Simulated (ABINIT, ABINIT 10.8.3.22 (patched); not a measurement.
# BN (R3m): changed settings of a GW run in ABINIT

What do changed inputs do to GW on BN (R3m)?

Main program and level: ABINIT 10.8.3.22 (patched build); LDA and many-body steps on it, plane waves.

## Step 1: Starting point

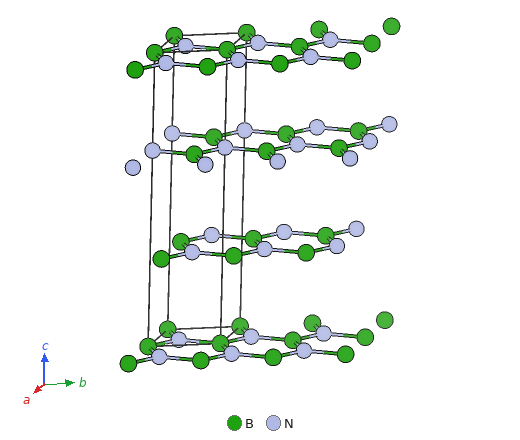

The starting structure, seen slightly off an axis (boron green, nitrogen light blue). 2×3×1 cells are drawn. This picture shows the conventional cell, with its axes. Bonds to atoms that aren't drawn are left out. Some periodic images of atoms are drawn too.

Structure file:

```cif
data_structure
_symmetry_space_group_name_H-M 'P 1'
_symmetry_Int_Tables_number 1
_cell_length_a 3.6693
_cell_length_b 3.6693
_cell_length_c 3.6693
_cell_angle_alpha 39.872
_cell_angle_beta 39.872
_cell_angle_gamma 39.872
_cell_volume 18.29
loop_
_atom_site_label
_atom_site_type_symbol
_atom_site_fract_x
_atom_site_fract_y
_atom_site_fract_z
_atom_site_occupancy
B1 B 0.99967 0.99967 0.99967 1
N2 N 0.33276 0.33276 0.33276 1
```

The cell and positions are those that the Materials Project relaxed with its own functionals (PBE, PBE+U or r2SCAN), kept fixed. This is not the form that BN usually takes at ambient conditions.

## Step 2: Screening, 4×4×4 mesh, 12 bands, screening to 87.1 eV

This step: ABINIT 10.8.3.22 (patched build); RPA screening on LDA, plane waves, norm-conserving pseudopotentials.

The RPA dielectric matrix is built and inverted for each q.

File run.abi:

```
acell 3*1.0 Angstrom
rprim 
  1.251121783212 0.722335498301 3.372934403305
  -1.251121783212 0.722335498301 3.372934403305
  -0.000000000000 -1.444670996678 3.372934403289
ntypat 2
znucl 5 7
natom 2
typat 1 2
xred 
  0.999671200000 0.999671200000 0.999671200000
  0.332761800000 0.332761800000 0.332761800000
pp_dirpath "pseudos"
pseudos "B.upf, N.upf"
ecut 36
ngkpt 4 4 4
nshiftk 1
shiftk 0 0 0
kptopt 1
chksymbreak 0
istwfk *1
occopt 1
irdwfk 1
optdriver 3
nband 12
ecuteps 3.2
inclvkb 2
awtr 1
symchi 1
indata_prefix "in"
outdata_prefix "out"
tmpdata_prefix "tmp"
```

The run is started by

```console
$ abinit run.abi > log
```

The log of the run:

```text
.Version 10.8.3.22 of ABINIT. v10.8.2 released Aug 2026.

 Symmetries : space group R3 m (#160); Bravais hR (rhombohedral)
[... echo of the input left out ...]
== DATASET  1 ==================================================================
-   mpi_nproc: 1, omp_nthreads: -1 (-1 if OMP is not activated)

--- !DatasetInfo
iteration_state: {dtset: 1, }
dimensions: {natom: 2, nkpt: 13, mband: 12, nsppol: 1, nspinor: 1, nspden: 1, mpw: 1285, }
cutoff_energies: {ecut:  36.0, pawecutdg:  -1.0, }
electrons: {nelect:   8.00000000E+00, charge:   0.00000000E+00, occopt:   1.00000000E+00, tsmear:   1.00000000E-02, }

 SCREENING: Calculation of the susceptibility and dielectric matrices

 Based on a program developped by R.W. Godby, V. Olevano, G. Onida, and L. Reining.
 Incorporated in ABINIT by V. Olevano, G.-M. Rignanese, and M. Torrent.
.Using double precision arithmetic ; gwpc =  8

[... cell and pseudopotentials left out ...]
--------------------------------------------------------------------------------

 ==== K-mesh for the wavefunctions ====
 Number of points in the irreducible wedge :    13
[... list of points left out ...]
 Together with  6 symmetry operations and time-reversal symmetry
 yields    64 points in the full Brillouin Zone.

 ==== Q-mesh for the screening function ====
 Number of points in the irreducible wedge :    13
[... list of points left out ...]
 Together with  6 symmetry operations and time-reversal symmetry
 yields    64 points in the full Brillouin Zone.

 setmesh: FFT mesh size selected  =    24x   24x   24
          total number of points  =        13824

 vcoul_init : cutoff-mode = AUXILIARY_FUNCTION
 q-points for optical limit:   1
     1)      0.000010    0.000020    0.000030

- screening: taking advantage of time-reversal symmetry
- Maximum band index for partially occupied states nbvw = 4
- Remaining bands to be divided among processors   nbcw = 8
- Number of bands treated by each node ~8

 Number of electrons calculated from density =    8.0000; Expected =    8.0000
 average of density, n =  0.064818
 r_s =    1.5443
 omega_plasma =   24.5586 [eV]

 calculating chi0 at frequencies [eV] :
  1    0.000000E+00    0.000000E+00
  2    0.000000E+00    2.455859E+01

--------------------------------------------------------------------------------
  q-point number  1        q = ( 0.000000, 0.000000, 0.000000) [r.l.u.]
--------------------------------------------------------------------------------
[... chi0 elements left out ...]
 For q-point:  0.000010 0.000020 0.000030
  dielectric constant =   3.8725
  dielectric constant without local fields =   4.1402

  Average fulfillment of the sum rule on Im[epsilon] for q-point    1 :     24.07  [%]
[... wings left out ...]
  q-point number  2        q = ( 0.250000, 0.000000, 0.000000) [r.l.u.]
--------------------------------------------------------------------------------
[... chi0 elements left out ...]
  Average fulfillment of the sum rule on Im[epsilon] for q-point    2 :     59.10  [%]

 [... 11 further q-points ...]
```

Elapsed: 4 s, on 1 MPI rank of Arm Neoverse V1, shared host; peak memory 0.11 GiB.

Numbers from this step:

```
ε∞ with local fields, on this mesh, along the program's q direction : 3.873
the same without local fields                                       : 4.140
plasma frequency                                                    : 24.56 eV
plane waves in the screening matrix                                 : 29
```

Local fields lower ε∞ by 6 %. On a Γ-centred mesh this coarse the value itself is usually too large, while a short band sum pulls it down.

## Step 3: Base

The self-energy is evaluated for the states that the input lists, and the levels follow from it, in one-shot runs by the linearised quasiparticle equation.

This step: G0W0 on LDA, plane waves, norm-conserving pseudopotentials.

run.abi, as its differences from that of step 2:

```diff
@@ -23,8 +23,19 @@
 irdwfk 1
-optdriver 3
+optdriver 4
 nband 12
+gwcalctyp 0
+ecutsigx 36
+symsigma 1
+nkptgw 3
+kptgw 
+  -0.2500000000 0.2500000000 0.0000000000
+  0.5000000000 0.5000000000 0.0000000000
+  0.0000000000 0.0000000000 0.0000000000
+bdgw 
+  3 6
+  3 6
+  3 7
 ecuteps 3.2
-inclvkb 2
-awtr 1
-symchi 1
+irdscr 1
+ppmodel 1
 indata_prefix "in"
```

The run is started by

```console
$ abinit run.abi > log
```

The log of the run:

```text
.Version 10.8.3.22 of ABINIT. v10.8.2 released Aug 2026.

 Symmetries : space group R3 m (#160); Bravais hR (rhombohedral)
[... echo of the input left out ...]
== DATASET  1 ==================================================================
-   mpi_nproc: 1, omp_nthreads: -1 (-1 if OMP is not activated)

--- !DatasetInfo
iteration_state: {dtset: 1, }
dimensions: {natom: 2, nkpt: 13, mband: 12, nsppol: 1, nspinor: 1, nspden: 1, mpw: 1285, }
cutoff_energies: {ecut:  36.0, pawecutdg:  -1.0, }
electrons: {nelect:   8.00000000E+00, charge:   0.00000000E+00, occopt:   1.00000000E+00, tsmear:   1.00000000E-02, }

 SIGMA: Calculation of the GW corrections

 Based on a program developped by R.W. Godby, V. Olevano, G. Onida, and L. Reining.
 Incorporated in ABINIT by V. Olevano, G.-M. Rignanese, and M. Torrent.
.Using double precision arithmetic ; gwpc =  8

[... cell and pseudopotentials left out ...]
--------------------------------------------------------------------------------

 ==== K-mesh for the wavefunctions ====
 Number of points in the irreducible wedge :    13
[... list of points left out ...]
 Together with  6 symmetry operations and time-reversal symmetry
 yields    64 points in the full Brillouin Zone.

 ==== Q-mesh for screening function ====
 Number of points in the irreducible wedge :    13
[... list of points left out ...]
 Together with  6 symmetry operations and time-reversal symmetry
 yields    64 points in the full Brillouin Zone.

 vcoul_init : cutoff-mode = AUXILIARY_FUNCTION
 q-points for optical limit:   1
     1)      0.000010    0.000020    0.000030
 setmesh: FFT mesh size selected  =    40x   40x   40
          total number of points  =        64000

 Number of electrons calculated from density =    8.0000; Expected =    8.0000
 average of density, n =  0.064818
 r_s =    1.5443
 omega_plasma =   24.5586 [eV]

 === KS Band Gaps ===
  >>>> For spin  1
   Minimum direct gap =   5.3258 [eV], located at k-point      :   0.5000  0.5000  0.0000
   Fundamental gap    =   4.6794 [eV], Top of valence bands at :  -0.2500  0.2500  0.0000
                                       Bottom of conduction at :   0.5000  0.5000  0.0000
 SIGMA fundamental parameters:
 PLASMON POLE MODEL  1
 number of plane-waves for SigmaX                 1259
 number of plane-waves for SigmaC and W             29
 number of plane-waves for wavefunctions          1259
 number of bands                                    12
 number of independent spin polarizations            1
 number of spinorial components                      1
 number of k-points in IBZ                          13
 number of q-points in IBZ                          13
 number of symmetry operations                       6
 number of k-points in BZ                           64
 number of q-points in BZ                           64
 number of frequencies for dSigma/dE                 9
 frequency step for dSigma/dE [eV]                0.25
 number of omega for Sigma on real axis              0
 max omega for Sigma on real axis  [eV]           0.00
 zcut for avoiding poles [eV]                     0.10

 EPSILON^-1 parameters (SCR file):
 dimension of the eps^-1 matrix on file             29
 dimension of the eps^-1 matrix used                29
 number of plane-waves for wavefunctions          1259
 number of bands                                    12
 number of q-points in IBZ                          13
 number of frequencies                               2
 number of real frequencies                          1
 number of imag frequencies                          1

 matrix elements of self-energy operator (all in [eV])

 Perturbative Calculation

--- !SelfEnergy_ee
iteration_state: {dtset: 1, }
kpoint     : [  -0.250,    0.250,    0.000, ]
spin       : 1
KS_gap     :    6.314
QP_gap     :    8.467
Delta_QP_KS:    2.154
data: !SigmaeeData |
     Band     E0 <VxcDFT>   SigX SigC(E0)      Z dSigC/dE  Sig(E)    E-E0       E
        3  -3.405 -16.396 -22.369   4.899   0.789  -0.268 -17.243  -0.847  -4.252
        4   1.848 -16.057 -19.536   3.299   0.809  -0.236 -16.203  -0.145   1.702
        5   8.161 -11.896  -6.017  -3.457   0.829  -0.206  -9.888   2.008  10.169
        6  12.562  -9.659  -4.078  -3.645   0.842  -0.187  -8.028   1.631  14.193

--- !SelfEnergy_ee
iteration_state: {dtset: 1, }
kpoint     : [   0.500,    0.500,    0.000, ]
spin       : 1
KS_gap     :    5.326
QP_gap     :    7.364
Delta_QP_KS:    2.038
data: !SigmaeeData |
     Band     E0 <VxcDFT>   SigX SigC(E0)      Z dSigC/dE  Sig(E)    E-E0       E
        3  -1.762 -17.245 -22.715   4.752   0.798  -0.253 -17.818  -0.573  -2.335
        4   1.201 -15.172 -18.961   3.390   0.809  -0.237 -15.494  -0.323   0.879
[...]
--- !SelfEnergy_ee
iteration_state: {dtset: 1, }
kpoint     : [   0.000,    0.000,    0.000, ]
spin       : 1
KS_gap     :    6.183
QP_gap     :    7.675
Delta_QP_KS:    1.492
data: !SigmaeeData |
     Band     E0 <VxcDFT>   SigX SigC(E0)      Z dSigC/dE  Sig(E)    E-E0       E
[...]
5   7.279  -9.001  -4.344  -3.263   0.856  -0.168  -7.807   1.194   8.473
        6  14.067 -14.384  -7.315  -3.487   0.840  -0.191 -11.376   3.009  17.075
        7  14.067 -14.384  -7.315  -3.487   0.840  -0.191 -11.376   3.009  17.075

== END DATASET(S) ==============================================================
================================================================================

 -outvars: echo values of variables after computation  --------
           etotal      0.0000000000E+00
            nband          12
             nkpt          13
          spgroup         160
 [... the other variables as echoed above ...]

 Calculation completed.
```

The job ended after 3.2 s (1 MPI rank; peak memory 0.13 GiB).

Numbers from this step:

* G0W0 gap on the points computed: 6.540 eV
* starting gap on the mesh: 4.679 eV
* k of the valence top: -0.25, 0.25, 0
* k of the conduction bottom: 0.5, 0.5, 0
* Z at the valence top: 0.809
* Z at the conduction bottom: 0.842
* least direct G0W0 gap on the computed points: 7.363 eV

The gap on the mesh goes from 4.68 eV to 6.54 eV, a correction of +1.86 eV.

## Step 4: Broadening of the poles

run.abi, as its differences from that of step 3:

```diff
@@ -40,2 +40,3 @@
 ppmodel 1
+zcut 0.01 eV
 indata_prefix "in"
```

The run is started by

```console
$ abinit run.abi > log
```

The log of the run:

```text
.Version 10.8.3.22 of ABINIT. v10.8.2 released Aug 2026.

 Symmetries : space group R3 m (#160); Bravais hR (rhombohedral)
[... echo of the input left out ...]
== DATASET  1 ==================================================================
-   mpi_nproc: 1, omp_nthreads: -1 (-1 if OMP is not activated)

--- !DatasetInfo
iteration_state: {dtset: 1, }
dimensions: {natom: 2, nkpt: 13, mband: 12, nsppol: 1, nspinor: 1, nspden: 1, mpw: 1285, }
cutoff_energies: {ecut:  36.0, pawecutdg:  -1.0, }
electrons: {nelect:   8.00000000E+00, charge:   0.00000000E+00, occopt:   1.00000000E+00, tsmear:   1.00000000E-02, }

 SIGMA: Calculation of the GW corrections

 Based on a program developped by R.W. Godby, V. Olevano, G. Onida, and L. Reining.
 Incorporated in ABINIT by V. Olevano, G.-M. Rignanese, and M. Torrent.
.Using double precision arithmetic ; gwpc =  8

[... cell and pseudopotentials left out ...]
--------------------------------------------------------------------------------

 ==== K-mesh for the wavefunctions ====
 Number of points in the irreducible wedge :    13
[... list of points left out ...]
 Together with  6 symmetry operations and time-reversal symmetry
 yields    64 points in the full Brillouin Zone.

 ==== Q-mesh for screening function ====
 Number of points in the irreducible wedge :    13
[... list of points left out ...]
 Together with  6 symmetry operations and time-reversal symmetry
 yields    64 points in the full Brillouin Zone.

 vcoul_init : cutoff-mode = AUXILIARY_FUNCTION
 q-points for optical limit:   1
     1)      0.000010    0.000020    0.000030
 setmesh: FFT mesh size selected  =    40x   40x   40
          total number of points  =        64000

 Number of electrons calculated from density =    8.0000; Expected =    8.0000
[...]
number of plane-waves for wavefunctions          1259
 number of bands                                    12
 number of q-points in IBZ                          13
 number of frequencies                               2
 number of real frequencies                          1
 number of imag frequencies                          1

 matrix elements of self-energy operator (all in [eV])

 Perturbative Calculation

--- !SelfEnergy_ee
iteration_state: {dtset: 1, }
kpoint     : [  -0.250,    0.250,    0.000, ]
spin       : 1
KS_gap     :    6.314
QP_gap     :    8.467
Delta_QP_KS:    2.154
data: !SigmaeeData |
     Band     E0 <VxcDFT>   SigX SigC(E0)      Z dSigC/dE  Sig(E)    E-E0       E
        3  -3.405 -16.396 -22.369   4.897   0.788  -0.270 -17.243  -0.848  -4.253
        4   1.848 -16.057 -19.536   3.299   0.809  -0.236 -16.203  -0.145   1.702
        5   8.161 -11.896  -6.017  -3.457   0.829  -0.206  -9.888   2.008  10.169
[...]
--- !SelfEnergy_ee
iteration_state: {dtset: 1, }
kpoint     : [   0.500,    0.500,    0.000, ]
spin       : 1
KS_gap     :    5.326
QP_gap     :    7.364
Delta_QP_KS:    2.038
data: !SigmaeeData |
     Band     E0 <VxcDFT>   SigX SigC(E0)      Z dSigC/dE  Sig(E)    E-E0       E
[...]
--- !SelfEnergy_ee
iteration_state: {dtset: 1, }
kpoint     : [   0.000,    0.000,    0.000, ]
spin       : 1
KS_gap     :    6.183
QP_gap     :    7.675
Delta_QP_KS:    1.492
data: !SigmaeeData |
     Band     E0 <VxcDFT>   SigX SigC(E0)      Z dSigC/dE  Sig(E)    E-E0       E
[...]
6  14.067 -14.384  -7.315  -3.486   0.840  -0.191 -11.374   3.010  17.077
        7  14.067 -14.384  -7.315  -3.486   0.840  -0.191 -11.374   3.010  17.077

== END DATASET(S) ==============================================================
================================================================================

 -outvars: echo values of variables after computation  --------
           etotal      0.0000000000E+00
            nband          12
             nkpt          13
          spgroup         160
 [... the other variables as echoed above ...]

 Calculation completed.
```

Wall time 3.2 s (1 MPI rank); peak memory 0.13 GiB.

Numbers from this step:

* G0W0 gap on the points computed: 6.540 eV
* starting gap on the mesh: 4.679 eV
* k of the valence top: -0.25, 0.25, 0
* k of the conduction bottom: 0.5, 0.5, 0
* Z at the valence top: 0.809
* Z at the conduction bottom: 0.842
* least direct G0W0 gap on the computed points: 7.363 eV

Against G0W0 in ABINIT (4×4×4 mesh, 12 bands, screening to 87.1 eV, Godby-Needs plasmon pole), the gap moves by +0.000 eV.

## Step 5: Smaller part of the screening matrix

run.abi, as its differences from that of step 4:

```diff
@@ -37,6 +37,5 @@
   3 7
-ecuteps 3.2
+ecuteps 0.8
 irdscr 1
 ppmodel 1
-zcut 0.01 eV
 indata_prefix "in"
```

The run is started by

```console
$ abinit run.abi > log
```

The log of the run:

```text
.Version 10.8.3.22 of ABINIT. v10.8.2 released Aug 2026.

 Symmetries : space group R3 m (#160); Bravais hR (rhombohedral)
[... echo of the input left out ...]
== DATASET  1 ==================================================================
-   mpi_nproc: 1, omp_nthreads: -1 (-1 if OMP is not activated)

--- !DatasetInfo
iteration_state: {dtset: 1, }
dimensions: {natom: 2, nkpt: 13, mband: 12, nsppol: 1, nspinor: 1, nspden: 1, mpw: 1285, }
cutoff_energies: {ecut:  36.0, pawecutdg:  -1.0, }
electrons: {nelect:   8.00000000E+00, charge:   0.00000000E+00, occopt:   1.00000000E+00, tsmear:   1.00000000E-02, }

 SIGMA: Calculation of the GW corrections

 Based on a program developped by R.W. Godby, V. Olevano, G. Onida, and L. Reining.
 Incorporated in ABINIT by V. Olevano, G.-M. Rignanese, and M. Torrent.
.Using double precision arithmetic ; gwpc =  8

[... cell and pseudopotentials left out ...]
--------------------------------------------------------------------------------

 ==== K-mesh for the wavefunctions ====
 Number of points in the irreducible wedge :    13
[... list of points left out ...]
 Together with  6 symmetry operations and time-reversal symmetry
 yields    64 points in the full Brillouin Zone.

 ==== Q-mesh for screening function ====
 Number of points in the irreducible wedge :    13
[... list of points left out ...]
 Together with  6 symmetry operations and time-reversal symmetry
 yields    64 points in the full Brillouin Zone.

 vcoul_init : cutoff-mode = AUXILIARY_FUNCTION
 q-points for optical limit:   1
     1)      0.000010    0.000020    0.000030
 setmesh: FFT mesh size selected  =    40x   40x   40
          total number of points  =        64000

 Number of electrons calculated from density =    8.0000; Expected =    8.0000
[...]
number of plane-waves for wavefunctions          1259
 number of bands                                    12
 number of q-points in IBZ                          13
 number of frequencies                               2
 number of real frequencies                          1
 number of imag frequencies                          1

 matrix elements of self-energy operator (all in [eV])

 Perturbative Calculation

--- !SelfEnergy_ee
iteration_state: {dtset: 1, }
kpoint     : [  -0.250,    0.250,    0.000, ]
spin       : 1
KS_gap     :    6.314
QP_gap     :    9.343
Delta_QP_KS:    3.029
data: !SigmaeeData |
     Band     E0 <VxcDFT>   SigX SigC(E0)      Z dSigC/dE  Sig(E)    E-E0       E
        3  -3.405 -16.396 -22.369   4.050   0.834  -0.199 -17.999  -1.603  -5.008
        4   1.848 -16.057 -19.536   2.822   0.855  -0.170 -16.618  -0.561   1.286
        5   8.161 -11.896  -6.017  -3.009   0.860  -0.163  -9.428   2.468  10.629
[...]
--- !SelfEnergy_ee
iteration_state: {dtset: 1, }
kpoint     : [   0.500,    0.500,    0.000, ]
spin       : 1
KS_gap     :    5.326
QP_gap     :    8.041
Delta_QP_KS:    2.715
data: !SigmaeeData |
     Band     E0 <VxcDFT>   SigX SigC(E0)      Z dSigC/dE  Sig(E)    E-E0       E
[...]
--- !SelfEnergy_ee
iteration_state: {dtset: 1, }
kpoint     : [   0.000,    0.000,    0.000, ]
spin       : 1
KS_gap     :    6.183
QP_gap     :    8.635
Delta_QP_KS:    2.452
data: !SigmaeeData |
     Band     E0 <VxcDFT>   SigX SigC(E0)      Z dSigC/dE  Sig(E)    E-E0       E
[...]
6  14.067 -14.384  -7.315  -3.274   0.862  -0.161 -11.114   3.270  17.337
        7  14.067 -14.384  -7.315  -3.274   0.862  -0.161 -11.114   3.270  17.337

== END DATASET(S) ==============================================================
================================================================================

 -outvars: echo values of variables after computation  --------
           etotal      0.0000000000E+00
            nband          12
             nkpt          13
          spgroup         160
 [... the other variables as echoed above ...]

 Calculation completed.
```

The job ended after 3.1 s (1 MPI rank; peak memory 0.13 GiB).

This step gave:

* G0W0 gap on the points computed: 7.231 eV
* starting gap on the mesh: 4.679 eV
* k of the valence top: -0.25, 0.25, 0
* k of the conduction bottom: 0.5, 0.5, 0
* Z at the valence top: 0.855
* Z at the conduction bottom: 0.866
* least direct G0W0 gap on the computed points: 8.041 eV

(Continued in part 2 of 2.)

[Paths, hosts, dates, memory and timing lines, banners, echoed tables and standing remarks are left out of the program output.]

[Logs are printed without paths, hosts, clocks, repeated set-up lines and the standing remarks that a program may print on its own settings, such as how far it seeks lower states.]

[Runs of the session that timed out or met a known fault of the program may be left out.]

[Hosts, paths, dates, database ids (printed as entryN), source tags and the programs' standing remarks are cut or masked in the printed files.]

[G0W0 gaps are taken among the corrected bands and points alone; a level outside them can change the order at an edge.]

[Where the unnamed code stands beside ABINIT at settings called matched, ABINIT's density can come from a denser mesh and the files from another edition; pairs whose starting gaps differed by over 0.03 eV were left out, so agreement reads better than it is.]
